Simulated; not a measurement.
# Where the states of an AlN(100) film live

A film of AlN (space group P6₃mc) with (100) faces, 8 atomic planes thick (a = 3.113 Å and b = 4.981 Å in the plane). The left map weighs each state by its share in the outer layers of one face and the vacuum above them, the right one by its share in a slice in the middle. Calculated with the PBE functional (a plane-wave cutoff of 420 eV and 8 × 6 × 1 k-points). Zero is the Fermi level.

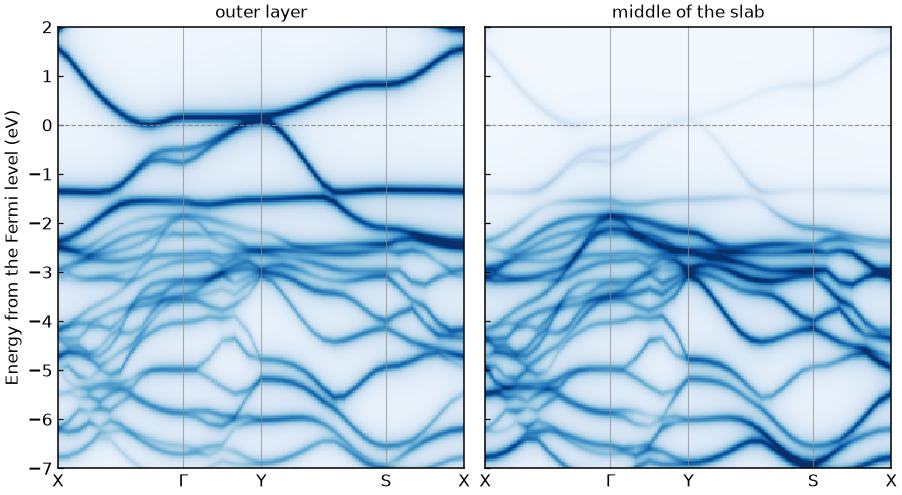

## Exercises

1. Which states would you call surface states, and how can you tell?
2. Why are there so many separate lines?

## Answers

1. Those with their weight in the outer layers and next to none in the middle, such as the level at 0.16 eV at Γ. With only 8 planes, though, a film level with a node in the middle can look much the same.
2. The slab is 8 atomic planes thick, so each bulk band appears as a bundle of standing waves across the film.

Levels at the labelled points that keep to the outer layers:

| point | energy (eV) | weight in the two outer regions (%) | weight in the middle region (%) |
| --- | --- | --- | --- |
| Γ | 0.16 | 99 | 1 |
| Y | 0.11 | 97 | 2 |
| S | 0.82 | 94 | 3 |
| X | 1.55 | 94 | 3 |
| X | −1.36 | 94 | 4 |

For comparison, half of all levels shown have more than 50 % of their weight in the outer regions and more than 39 % in the middle one. In a film of 8 planes other surface states can reach the middle too and so miss this list.

For this picture levels are drawn 140 meV wide (full width at half height), and joined by number between the computed points, so a crossing can look like a narrow gap; dark means much weight. Each panel has its own colour scale. Spin–orbit coupling is left out.

Run time: 27 s on 8 threads of Arm Neoverse V1, shared host (SCF, states at listed k-points and DOS, PBE, AlN, 16 atoms, k-mesh 8×6×1, cutoff 420 eV).
